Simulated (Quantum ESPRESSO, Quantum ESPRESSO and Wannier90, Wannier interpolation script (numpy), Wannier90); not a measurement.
# Strain and the Hall conductivities of NbP

Aim: follow the Hall conductivities of NbP as the cell is strained.

Method: PBE, plane waves, spinors with spin–orbit coupling; Wannier interpolation, in Quantum ESPRESSO and Wannier90.

## 1. The structure

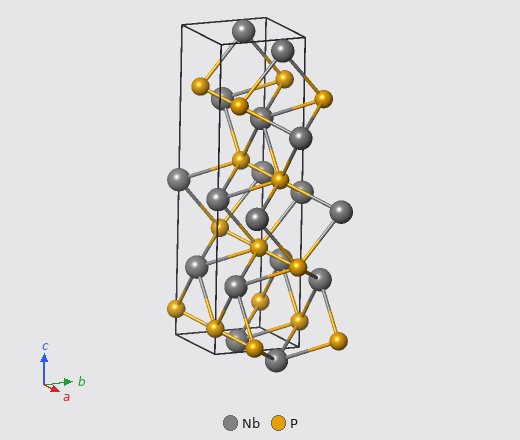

The starting structure, seen slightly off an axis (niobium grey, phosphorus orange). 2×1×1 cells are drawn. This picture shows the conventional cell, with its axes. Some periodic images of atoms are drawn too.

The cell is taken from the Materials Project. The cell comes from a database of computed structures and need not be a phase that has been made.

## 2. Self-consistent run, Quantum ESPRESSO

Without spin–orbit coupling the spin Hall conductivity of a non-magnetic crystal vanishes, so the run uses two-component states. It also sets the energy scale for the windows of the Wannier step.

The input, scf.in:

```
&control
  calculation = 'scf', prefix = 'w', outdir = './tmp', pseudo_dir = './pseudo'
/
&system
  ibrav = 0, nat = 4, ntyp = 2
  ecutwfc = 70
  occupations = 'smearing', smearing = 'fd', degauss = 0.003675
  nbnd = 71
  noncolin = .true., lspinorb = .true.
/
&electrons
  conv_thr = 1e-09, mixing_beta = 0.4, mixing_mode = 'plain', electron_maxstep = 100
/
CELL_PARAMETERS angstrom
 -1.67492325 1.67492325 5.74010818
 1.67492325 -1.67492325 5.74010818
 1.67492325 1.67492325 -5.74010818
ATOMIC_SPECIES
 Nb 1.0 Nb.upf
 P 1.0 P.upf
ATOMIC_POSITIONS crystal
 Nb 0.74988080 0.74988080 0.00000000
 Nb 0.49988080 0.99988080 0.50000000
 P 0.33274777 0.33274777 0.00000000
 P 0.08274778 0.58274778 0.50000000
K_POINTS automatic
 9 9 9 0 0 0
```

Started as:

```sh
> OMP_NUM_THREADS=1 mpirun -n 8 pw.x -nk 8 -in scf.in > scf.out
```

The program printed:

```text
[excerpt: banner, timings and solver notes left out]
Program PWSCF v.7.5 starts
     bravais-lattice index     =            0
     lattice parameter (alat)  =      11.7345  a.u.
     unit-cell volume          =     434.6768 (a.u.)^3
     number of atoms/cell      =            4
     number of atomic types    =            2
     number of electrons       =        36.00
     number of Kohn-Sham states=           71
[...]
Called by electrons:
     Called by c_bands:
     Called by *egterg:
     Called by h_psi:
                                        0.00s GPU  (     416 calls)
     General routines
     Parallel routines
=------------------------------------------------------------------------------=
   JOB DONE.
=------------------------------------------------------------------------------=
=------------------------------------------------------------------------------=
   JOB DONE.
=------------------------------------------------------------------------------=
[key lines of the parts left out:]
!    total energy              =    -277.14497871 Ry
the Fermi energy is    14.9833 ev
convergence has been achieved in   9 iterations
```

Elapsed: 3.7 min, on 8 MPI ranks of Arm Neoverse V1, shared host.

This step gave:

- Fermi energy: 14.98 eV

The run, held to time reversal, converged; its Fermi energy lies at 14.98 eV on this program's zero.

## 3. Non-self-consistent run

This interface needs every point of a uniform mesh, without symmetry, and many empty states for the outer window.

The input, nscf.in:

```
&control
  calculation = 'nscf', prefix = 'w', outdir = './tmp', pseudo_dir = './pseudo', verbosity = 'low'
/
&system
  ibrav = 0, nat = 4, ntyp = 2
  ecutwfc = 70
  occupations = 'smearing', smearing = 'fd', degauss = 0.003675
  nbnd = 122
  noncolin = .true., lspinorb = .true.
  nosym = .true., noinv = .true.
/
&electrons
  conv_thr = 1e-09, mixing_beta = 0.4, mixing_mode = 'plain', electron_maxstep = 100, diago_full_acc = .true.
/
CELL_PARAMETERS angstrom
 -1.67492325 1.67492325 5.74010818
 1.67492325 -1.67492325 5.74010818
 1.67492325 1.67492325 -5.74010818
ATOMIC_SPECIES
 Nb 1.0 Nb.upf
 P 1.0 P.upf
ATOMIC_POSITIONS crystal
 Nb 0.74988080 0.74988080 0.00000000
 Nb 0.49988080 0.99988080 0.50000000
 P 0.33274777 0.33274777 0.00000000
 P 0.08274778 0.58274778 0.50000000
K_POINTS crystal
216
 0.0000000000 0.0000000000 0.0000000000 0.00462963
 0.0000000000 0.0000000000 0.1666666667 0.00462963
 0.0000000000 0.0000000000 0.3333333333 0.00462963
 ... (the rest of the uniform mesh)
```

Started as:

```sh
> OMP_NUM_THREADS=1 mpirun -n 8 pw.x -nk 8 -in nscf.in > nscf.out
```

The program printed:

```text
[excerpt: banner, timings and solver notes left out]
[banner, memory and clock lines left out]
     bravais-lattice index     =            0
     lattice parameter (alat)  =      11.7345  a.u.
     unit-cell volume          =     434.6768 (a.u.)^3
     number of atoms/cell      =            4
     number of atomic types    =            2
     number of electrons       =        36.00
     number of Kohn-Sham states=          122
     kinetic-energy cutoff     =      70.0000  Ry
     charge density cutoff     =     280.0000  Ry
[...]
The potential is recalculated from file :
     ./tmp/w.save/charge-density
     Starting wfcs are   56 randomized atomic wfcs +   66 random wfcs
     Band Structure Calculation
     c_bands:  2 eigenvalues not converged
     End of band structure calculation
     Number of k-points >= 100: set verbosity='high' to print the bands.
     the Fermi energy is    14.9402 ev
     (compare with:    14.9833 eV, computed in scf)
     XML data file, pseudopotentials, collected wavefunctions
                                        0.00s GPU  (    1549 calls)
                                        0.00s GPU  (    1549 calls)
```

Wall time 22 min (8 MPI ranks).

## 4. Overlaps, projections and spin matrices

Overlaps between neighbouring points give spreads and the position operator; the spin matrices serve the spin current.

The input, pw2wan.in:

```
&inputpp
  outdir = './tmp', prefix = 'w', seedname = 'w'
  write_mmn = .true., write_amn = .true., write_spn = .true., spn_formatted = .true.
/
```

Started as:

```sh
> OMP_NUM_THREADS=1 mpirun -n 8 pw2wannier90.x -in pw2wan.in > pw2wannier90.out
```

The program printed:

```text
[excerpt: banner, timings and solver notes left out]
[banner, memory and clock lines left out]
     Reading nscf_save data
     ./tmp/w.save/
     IMPORTANT: XC functional enforced from input :
     Exchange-correlation= PBE
                           (   1   4   3   4   0   0   0)
     Any further DFT definition will be discarded
     Please, verify this is what you really want
     Reading collected, re-writing distributed wavefunctions
      Spin CASE ( non-collinear )
  Wannier mode is: standalone
  -----------------
  *** Reading nnkp
  -----------------
[...]
0.000000    0.000000    1.386359  1  1  1    1.000000
[... cut ...]
  *** Compute  A projections
  Number of local k points =      216
  AMN calculated
  ---------------
  *** Compute  M
  ---------------
  Number of local k points =      216
  MMN calculated
  ------------------
  *** Compute  Spin
  ------------------
  Number of local k points =      216
  SPIN calculated
  *** Orbital terms are not computed
  *** SHC terms are not computed
  ----------------
  *** Write bands
  ----------------
  *** Plot info is not printed
  *** Parity info is not printed
  ------------
  *** Stop pp
  ------------
     Internal routines:
     Internal routines:
```

The job ended after 2.8 min (8 MPI ranks).

## 5. Wannier90

The subspace is chosen for smoothness across the zone with the frozen states kept; with no localisation steps the functions are the projections of the trial orbitals on that subspace.

The input, w.win:

```
num_wann = 52
num_bands = 106
exclude_bands = 1-16
dis_win_max = 45.89
dis_froz_max = 17.98
dis_num_iter = 40
dis_conv_tol = 1e-7
dis_mix_ratio = 0.8
num_iter = 0
conv_tol = 1e-6
conv_window = 4
num_print_cycles = 50
guiding_centres = true
spinors = true
spn_formatted = true
write_u_matrices = true
begin projections
f=0.749881,0.749881,0.000000:s;p;d
f=0.499881,0.999881,0.500000:s;p;d
f=0.332748,0.332748,0.000000:s;p
f=0.082748,0.582748,0.500000:s;p
end projections
begin unit_cell_cart
ang
 -1.67492325 1.67492325 5.74010818
 1.67492325 -1.67492325 5.74010818
 1.67492325 1.67492325 -5.74010818
end unit_cell_cart
begin atoms_frac
Nb 0.74988080 0.74988080 0.00000000
Nb 0.49988080 0.99988080 0.50000000
P 0.33274777 0.33274777 0.00000000
P 0.08274778 0.58274778 0.50000000
end atoms_frac
mp_grid = 6 6 6
begin kpoints
 0.0000000000 0.0000000000 0.0000000000
 0.0000000000 0.0000000000 0.1666666667
 0.0000000000 0.0000000000 0.3333333333
 ... (the rest of the uniform mesh)
end kpoints
```

Started as:

```sh
> OMP_NUM_THREADS=1 mpirun -n 8 wannier90.x w > wannier90.out
```

The program printed:

```text
[excerpt: banners, tables of k-points and intermediate centres left out]
                                    SYSTEM
                                    ------
                              Lattice Vectors (Ang)
                    a_1    -1.674923   1.674923   5.740108
                    a_2     1.674923  -1.674923   5.740108
                    a_3     1.674923   1.674923  -5.740108
                   Unit Cell Volume:      64.41246  (Ang^3)
                        Reciprocal-Space Vectors (Ang^-1)
                    b_1    -0.000000   1.875664   0.547305
[...]
|    Tag                                                Ncalls|
 |---------------------------------------------------------------------------|
 |kmesh: get                                        :         1|
 |overlap: read                                     :         1|
 |dis: main                                         :         1|
 |wann: main                                        :         1|
 |plot: main                                        :         1|
 *---------------------------------------------------------------------------*
 All done: wannier90 exiting
```

Wannier90's subspace iteration was stopped at its cap, which is common practice; the check of the interpolation is the first test of the model.

Numbers from this step:

```yaml
gauge_invariant_spread: 55.11 Å²
diagonal_spread: 0.05941 Å²
off_diagonal_spread: 39.90 Å²
total_spread: 95.07 Å²
```

Interpolated by postw90 (geninterp) along a path through the zone, the model misses the run's bands near the Fermi energy by 2.8 meV r.m.s. (18 meV at most).

## 6. Sums over the zone

Now the model is summed over the zone. Several meshes show the convergence; the finer ones use the symmetry of the state to skip equivalent points.

A script takes Wannier90's subspace and gauge as they are, with no iterations of its own, and reads the exact spin matrices. Pairs of states closer than 0.02 eV are damped in the spin and orbital sums (the key broadening serves the optics alone). Meshes are rounded to multiples of the Wannier mesh, and the results are averaged over the point group, which imposes its zeros and equalities. 

The input, berry.in:

```
seed = w
model = wannier90
reduce_mesh = true
fermi_energy = 14.98334
temperature = 300
threads = 8
electrons = 20
meshes = 18 18 18  36 36 36  54 54 54
outer_window = 2.05 45.89
frozen_window = 2.05 17.98
broadening = 0.1
plane = -0.5 -0.5 -0.0  1 0 0  0 1 0
plane_points = 61
node_window = 0.2
node_mesh = 10
```

Started as:

```sh
> python berry.py berry.in
```

The program printed:

```text
Wannier interpolation of Berry-phase quantities

 bands 106, functions 52, k-points 216 (6 6 6), neighbours 10
 states in the outer window: 100 to 104; frozen: 24 to 30
 subspace: Omega_I = 55.1129 A^2 [...]; least singular value of the projections 9.71e-02; [...]; share on the trial orbitals 0.9657
 total spread 95.0681 A^2
   n      centre (A)                     spread (A^2)
   1    0.0000    0.0000    8.6030     2.8120
   2    0.0000    0.0000    8.6030     2.8120
   3    0.0000    0.0000    8.7727     3.0934
   4    0.0000    0.0000    8.7727     3.0934
   5    0.0000    0.0000    8.4930     3.0321
   6    0.0000    0.0000    8.4930     3.0321
[...]
sums are averaged over 16 operations of the point group (8 with time reversal)
 Fermi level of the model for 20 electrons at 300 K: 14.9749 eV (-8 meV from the typed one)
 model ready after 29 s

 anomalous Hall conductivity at the Fermi level (S/cm)
   mesh            T = 0: yz          zx          xy    |  T: yz          zx          xy       seconds   points summed
   18   18   18          0.0         0.0         0.0  |         0.0         0.0         0.0      12.1      5832
   36   36   36          0.0         0.0         0.0  |         0.0         0.0         0.0       9.6      6480
   54   54   54          0.0         0.0         0.0  |         0.0         0.0         0.0      17.5     16200
 mesh 18 18 18: spin Hall z:xy x:yz y:zx    -260.6    -167.1    -152.3; orbital    2293.1    2415.6    2836.1; Nernst   0.000   0.000   0.000
 mesh 36 36 36: spin Hall z:xy x:yz y:zx     -39.3    -180.0    -182.6; orbital    2340.3    2415.9    2826.2; Nernst   0.000   0.000   0.000
 mesh 54 54 54: spin Hall z:xy x:yz y:zx    -140.3    -179.7    -166.3; orbital    2309.2    2413.0    2809.5; Nernst   0.000   0.000   0.000
 largest part removed by the averaging on the shifted mesh 18 18 18 (noise of model and mesh): ahc 40, shc 103, ohc 107

 at the Fermi level, T = 300 K: states below 19.999, density of states 0.185 /eV a cell
[...]
plasma energies xx yy zz (eV):    1.114    1.114    0.722
[...]
spin Hall conductivity ((hbar/e) S/cm); rows current, columns field
   x         0.0        0.0        0.0
             0.0        0.0     -179.7
             0.0      166.3        0.0
   y         0.0        0.0      179.7
             0.0        0.0        0.0
          -166.3        0.0        0.0
   z         0.0     -140.3        0.0
           140.3        0.0        0.0
             0.0        0.0        0.0
 orbital (atom-centred) Hall conductivity ((hbar/e) S/cm); rows current, columns field
   x         0.0        0.0        0.0
             0.0        0.0     2413.0
             0.0    -2809.5        0.0
   y         0.0        0.0    -2413.0
             0.0        0.0        0.0
          2809.5        0.0        0.0
   z         0.0     2309.2        0.0
         -2309.2        0.0        0.0
             0.0        0.0        0.0
 Berry curvature dipole D_ab:   0.0000  -0.0162   0.0000   0.0162   0.0000   0.0000   0.0000   0.0000   0.0000

[...]
curvature map on 61 x 61 points: largest |Omega| x y z (A^2)       41.6       41.7       36.5

 touching points of neighbouring bands within 0.2 eV: 10 found (6 s; the search isn't exhaustive)
    k (fractional)              lower band  E-EF (eV)  Chern number
   0.0000   0.0000  -0.2153       21       0.091 line or unresolved
  -0.0039  -0.0039   0.2192       21       0.091 line or unresolved
  -0.3603   0.0591  -0.0591       21       0.119 line or unresolved
   0.0593  -0.3602  -0.0593       21       0.119 line or unresolved
  -0.4027   0.0404   0.4027       21       0.095 line or unresolved
   0.0406  -0.4024   0.4024       21       0.095 line or unresolved
  -0.3544   0.0617   0.3544       21       0.123 line or unresolved
   0.0624  -0.3530   0.3530       21       0.124 line or unresolved
  -0.0832   0.3071   0.0832       21       0.160 line or unresolved
   0.3075  -0.0830   0.0830       21       0.160 line or unresolved

 done after 97 s
```

It took 98 s on 8 threads; peak memory 1.8 GiB.

The model follows the run's bands within 1.5 eV of the Fermi energy to 2.8 meV r.m.s. and 18 meV at worst, inside the 50 and 400 meV that were set as limits.

On the meshes from coarse to fine the spin Hall component z:xy at 300 K reads -261, -39 and -140 (hbar/e) S/cm. The last step changes it by about 72 %, so the sum is not converged.

T = 300 K, mesh [54, 54, 54]. Spin Hall conductivity against shift of the Fermi energy, zero at the neutral filling; values in (hbar/e) S/cm:

```tsv
shift of the Fermi energy (eV)	z:xy	x:yz	y:zx
-1.4	-212	38.4	-3.30
-1.2	-100	8.80	-24.8
-1.0	-112	-134	-88.4
-0.8	-137	-148	-223
-0.6	-31.5	-141	-205
-0.4	-164	-172	-121
-0.2	-359	-210	-164
0.0	-140	-180	-166
0.2	-69.2	76.2	143
0.4	-5.9	112	107
0.6	151	122	87.2
0.8	165	97.4	64.3
1.0	114	37.1	33.1
1.2	88.9	-38.0	-59.4
1.4	83.3	36.7	-64.7
```

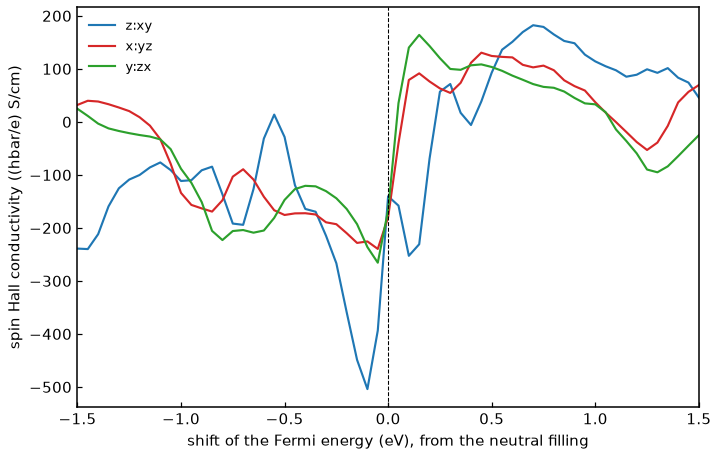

Spin Hall conductivity against shift of the Fermi energy.

## 7. SCF on spinors, Quantum ESPRESSO

The cell is changed (volume strain -0.060, counted from the unstrained cell), and the chain is run anew.

The cell differs from the one that the last finished run ended in (a 6.210 → 6.083 Å, b 6.210 → 6.083 Å, c 6.210 → 6.083 Å).

Edit scf.in of step 2 so:

```diff
@@ -14,5 +14,5 @@
 CELL_PARAMETERS angstrom
- -1.67492325 1.67492325 5.74010818
- 1.67492325 -1.67492325 5.74010818
- 1.67492325 1.67492325 -5.74010818
+ -1.64073155 1.64073155 5.62293023
+ 1.64073155 -1.64073155 5.62293023
+ 1.64073155 1.64073155 -5.62293023
 ATOMIC_SPECIES
```

Started as:

```sh
> OMP_NUM_THREADS=1 mpirun -n 8 pw.x -nk 8 -in scf.in > scf.out
```

The program printed:

```text
[excerpt: banner, timings and solver notes left out]
[banner, memory and clock lines left out]
     bravais-lattice index     =            0
     lattice parameter (alat)  =      11.4950  a.u.
     unit-cell volume          =     408.5962 (a.u.)^3
     number of atoms/cell      =            4
     number of atomic types    =            2
     number of electrons       =        36.00
     number of Kohn-Sham states=           71
[...]
The total energy is F=E-TS. E is the sum of the following terms:
     one-electron contribution =     -34.13502584 Ry
     hartree contribution      =      37.78444417 Ry
     xc contribution           =     -60.95653451 Ry
     ewald contribution        =    -219.82780874 Ry
     convergence has been achieved in   9 iterations
     XML data file, charge density, pseudopotentials, collected wavefunctions
                                        0.00s GPU  (     445 calls)
                                        0.00s GPU  (     445 calls)
[key lines of the parts left out:]
!    total energy              =    -277.13541314 Ry
the Fermi energy is    16.1016 ev
```

Wall time 3.7 min (8 MPI ranks).

Numbers from this step:

```yaml
fermi_energy: 16.10 eV
```

The run, held to time reversal, converged; its Fermi energy lies at 16.10 eV on this program's zero.

## 8. Wannier90

Wannier90 is run for this member, with no localisation steps.

Edit w.win of step 5 so:

```diff
@@ -3,4 +3,4 @@
 exclude_bands = 1-16
-dis_win_max = 45.89
-dis_froz_max = 17.98
+dis_win_max = 48.25
+dis_froz_max = 19.1
 dis_num_iter = 40
@@ -24,5 +24,5 @@
 ang
- -1.67492325 1.67492325 5.74010818
- 1.67492325 -1.67492325 5.74010818
- 1.67492325 1.67492325 -5.74010818
+ -1.64073155 1.64073155 5.62293023
+ 1.64073155 -1.64073155 5.62293023
+ 1.64073155 1.64073155 -5.62293023
 end unit_cell_cart
```

Started as:

```sh
> OMP_NUM_THREADS=1 mpirun -n 8 wannier90.x w > wannier90.out
```

The program printed:

```text
[excerpt: banners, tables of k-points and intermediate centres left out]
                                    SYSTEM
                                    ------
                              Lattice Vectors (Ang)
                    a_1    -1.640732   1.640732   5.622930
                    a_2     1.640732  -1.640732   5.622930
                    a_3     1.640732   1.640732  -5.622930
                   Unit Cell Volume:      60.54771  (Ang^3)
                        Reciprocal-Space Vectors (Ang^-1)
                    b_1    -0.000000   1.914751   0.558711
[...]
|    Tag                                                Ncalls|
 |---------------------------------------------------------------------------|
 |kmesh: get                                        :         1|
 |overlap: read                                     :         1|
 |dis: main                                         :         1|
 |wann: main                                        :         1|
 |plot: main                                        :         1|
 *---------------------------------------------------------------------------*
 All done: wannier90 exiting
```

Wannier90's subspace iteration was stopped at its cap, which is common practice; the check of the interpolation is the first test of the model.

This step gave:

* gauge-invariant spread: 54.37 Å²
* diagonal spread: 0.06494 Å²
* off-diagonal spread: 39.61 Å²
* total spread: 94.04 Å²

Interpolated by postw90 (geninterp) along a path through the zone, the model misses the run's bands near the Fermi energy by 3 meV r.m.s. (13 meV at most).

[end of part 1 of 2]

[Logs and program files are shortened in this print: banners, set-up blocks, solver, clock and traceback lines can be left out without a mark of their own.]

[Logs are printed without paths, hosts, clocks, repeated set-up lines and the standing remarks that a program may print on its own settings, such as how far it seeks lower states.]

[Hosts, paths, dates, database ids (printed as entryN), source tags and the programs' standing remarks are cut or masked in the printed files.]

[Where a cell is said to come from a database of computed structures, the database is the Materials Project.]

[Lattice constants of own cells that a recipe calls measured were typed without a cited source.]
